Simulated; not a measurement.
# Al₅W seen along its three axes

Al₅W (space group P6₃22, No. 182), with a = 4.868 Å and c = 8.828 Å. The picture shows the structure after relaxing cell and atoms with r²SCAN.

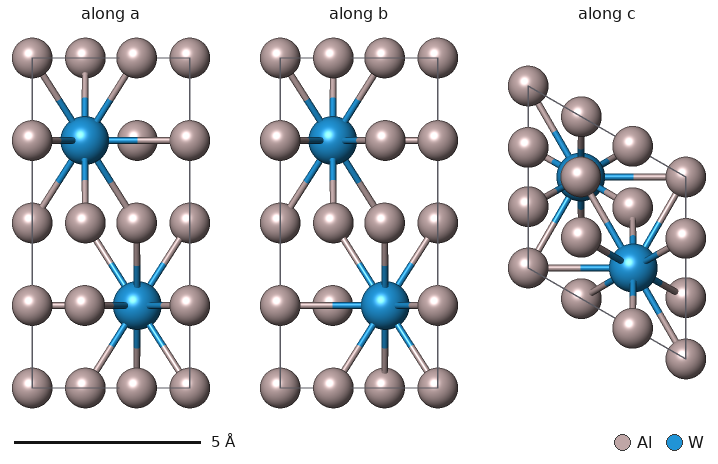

Down c the outline of the cell is a rhombus with angles of 60° and 120°, 4.87 Å on a side. The other two views show the cell's height c = 8.83 Å.

Atoms that lie behind one another merge in such a view: the 27 balls drawn show at 20 places down a, 20 places down b and 16 places down c.

The run says nothing on whether this crystal structure is the stable one.

Measured cost: 40 s on 4 threads of Arm Neoverse V1, shared host (cell relaxation, r2SCAN, Al5W, 12 atoms, k-mesh 9×9×5, cutoff 500 eV).
